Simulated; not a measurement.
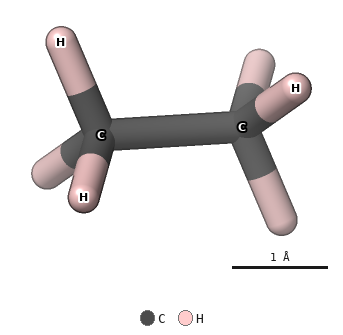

*The input geometry (stick view, seen at a tilt).*

Single-point calculation of C₂H₆

The run: single-point calculation of C₂H₆. Method and program: RKS r2SCAN-D4/def2-TZVPP.

The geometry comes from this level: PBE0-D4/def2-TZVP.

**The input**
```yaml
crystal:
  periodic: [false, false, false]
  atoms:
    - {symbol: C, position_ang: [1.722209, -0.471904, 0.019216]}
    - {symbol: C, position_ang: [1.093354, -0.820377, -1.318469]}
    - {symbol: H, position_ang: [1.224010, -0.991259, 0.841407]}
    - {symbol: H, position_ang: [1.659313, 0.599893, 0.222254]}
    - {symbol: H, position_ang: [2.778580, -0.749780, 0.047793]}
    - {symbol: H, position_ang: [1.156559, -1.892129, -1.521653]}
    - {symbol: H, position_ang: [0.036884, -0.542859, -1.346915]}
    - {symbol: H, position_ang: [1.591276, -0.300673, -2.140605]}
basis:
  gaussian: {orbitals: def2-TZVPP}
hamiltonian: {xc: r2scan, dispersion: d4}
```

Run on 4 threads of Arm Neoverse V2, 23 GiB of memory available, shared host.

Run as:
```bash
dft run in.yaml --threads 4 --pin off --events-out ev --progress --plain --max-ram 9574MiB
```

**What the program printed**
```
Functional definition: r2SCAN
  name "r2SCAN"
  cite "Furness, Kaplan, Ning, Perdew & Sun, J. Phys. Chem. Lett. 11, 8208 (2020) doi:10.1021/acs.jpclett.0c02405"
  cite "Furness, Kaplan, Ning, Perdew & Sun, J. Phys. Chem. Lett. 11, 9248 (2020) doi:10.1021/acs.jpclett.0c03077"
  parent r2scan
  parameter k0 = 0.174
  parameter k1 = 0.065
  parameter a1 = 4.9479
  exchange = r2scan_x(k0 = k0, k1 = k1, a1 = a1)
  correlation = r2scan_c
714 factors; their error is unknown
mean field evaluation 1: about -2162.4378 eV, gradient 6.2e1 eV
mean field evaluation 2: about -2155.2501 eV, gradient 7.9e1 eV
mean field evaluation 4: about -2171.4929 eV, gradient 1.0e0 eV
mean field evaluation 8: about -2171.4736 eV, gradient 5.3e-1 eV
mean field -2171.47396732 eV, -79.8001964209 hartree, gradient 2.8e-5 eV, S^2 0.000000; 0 other end points of the search recorded, 0 dependent functions left out
reference -2171.47397729 eV, -79.8001967874 hartree; 9, 9 occupied and 137, 137 virtual orbitals, 714 factors
Total energy: -2171.49163778 eV, -79.8008457984 hartree
```

**Results in brief**

| quantity | value |
| --- | --- |
| outcome | converged |
| total energy | −2171.4916 eV |
| mean-field energy | −2171.4740 eV |
| dispersion energy | −0.0177 eV |
| SCF solution under orbital rotations | stable |
| wall time | 1 s (CPU time 3 s) |
| peak memory | 0.56 GiB |
